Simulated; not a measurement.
# Density of states of Bi₂TeSe₂

Bi₂TeSe₂ (space group R3m, No. 160), a = 4.244 Å and c = 30.739 Å. Calculated with the LDA functional (a plane-wave cutoff of 420 eV and 8 × 8 × 8 k-points); the density of states was taken on 12 × 12 × 12 k-points. Zero is the top of the valence band.

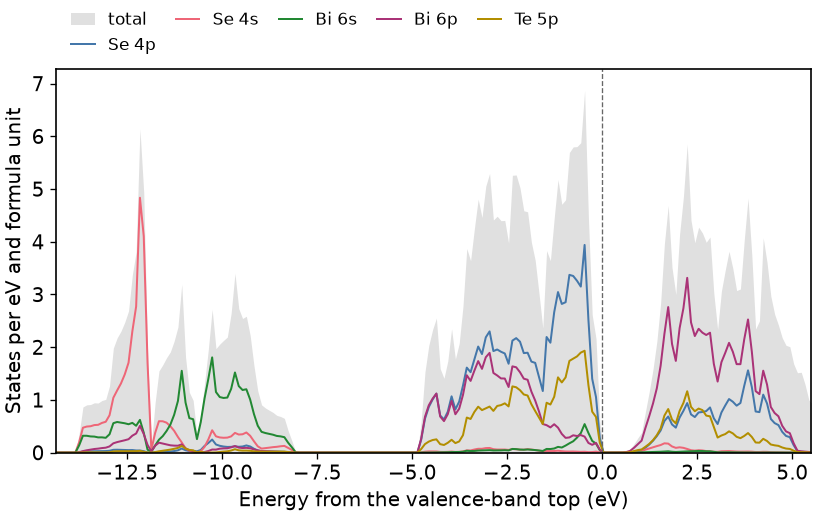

At the top of the valence band, within 1 eV of its edge, the states are a mix of Se 4p (56 %) and Te 5p (30 %). A gap of 0.5 eV follows; the lowest empty states (up to 1.5 eV above the edge) are a mix of Bi 6p (58 %), Te 5p (17 %) and Se 4p (15 %). Two groups of filled states stand apart in the plot, 3.5 eV from each other: 18 electrons per formula unit between −4.8 and 0.0 eV (Se 4p leads) and 10 electrons per formula unit between −13.8 and −8.3 eV (Se 4s and Bi 6s lead). The highest peak of filled states in the plot, at about −0.5 eV, is a mix of Se 4p (56 %) and Te 5p (30 %).

LDA as a rule gives too small a gap. Spin–orbit coupling is left out. It splits the 6p states of Bi by over 1 eV, which narrows such gaps, often by several tenths of an eV. Whether Bi₂TeSe₂ takes this structure at room conditions isn't tested here.

The run (SCF, fields at the nuclei and DOS, LDA, Bi2TeSe2, 5 atoms, k-mesh 8×8×8, cutoff 420 eV, dense mesh 12×12×12) took 2 min on 2 threads of Arm Neoverse V1, shared host.
